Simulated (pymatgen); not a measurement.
# NiH₂O₂: X-ray and neutron lines compared

NiH₂O₂ (space group C2/m, No. 12), a = 5.453 Å, b = 3.173 Å, c = 4.619 Å and β = 93.8° (computed by DFT). The two patterns below are simulations from the same structure, for Cu Kα₁ radiation (1.5406 Å) and neutrons of 1.1545 Å (without magnetic scattering). The axis Q = 4π sin θ/λ doesn’t depend on the wavelength, so lines of the same planes stand at the same place.

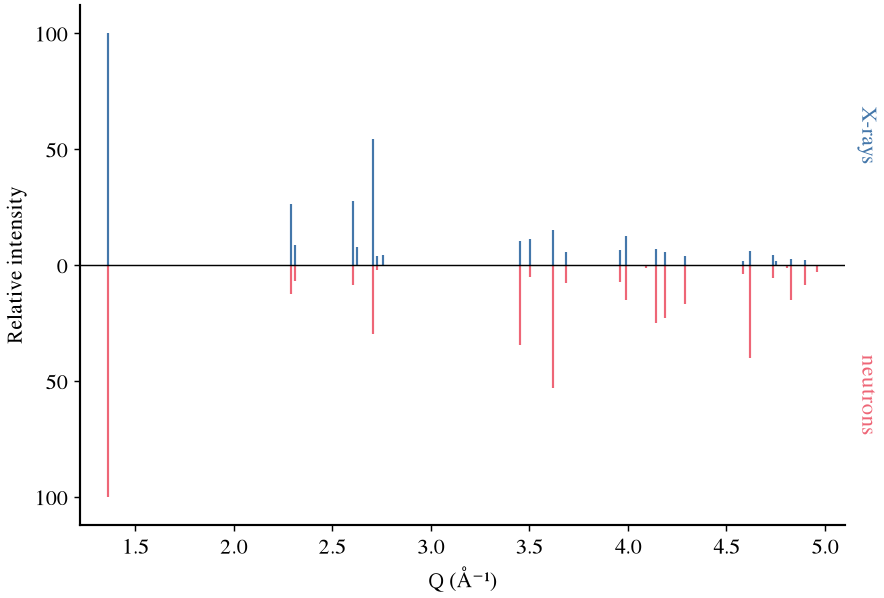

(001), at d = 4.609 Å, is the strongest line with both in the range shown. (112) goes from 15 % with X-rays to 53 % with neutrons. X-rays scatter from electrons, so Ni with 28 of them outweighs H with 1, and the atoms' scattering falls off towards high Q. Neutrons scatter from nuclei, without such a fall-off, and with scattering lengths that have nothing to do with the number of electrons: 10.3 fm for Ni, 5.8 fm for O and −3.7 fm for H. The negative sign of H means a phase opposite to that of the other nuclei. The X-ray pattern was computed with B factors of 1.6 to 2.7 Å², the neutron pattern with the atoms at rest. Both patterns are scaled to their strongest line in the range shown, and some weak lines are left out. The structure is taken as given: this run doesn't tell whether it is the form that the compound takes at room conditions.

Wall times of the underlying runs (pymatgen, NiH2O2), all on 1 thread of Intel Xeon Platinum 8259CL at 2.50GHz (Skylake/Cascade Lake), shared host:

| run | wall time |
| --- | --- |
| X-ray powder pattern | 1.8 s |
| neutron powder pattern | 1.8 s |
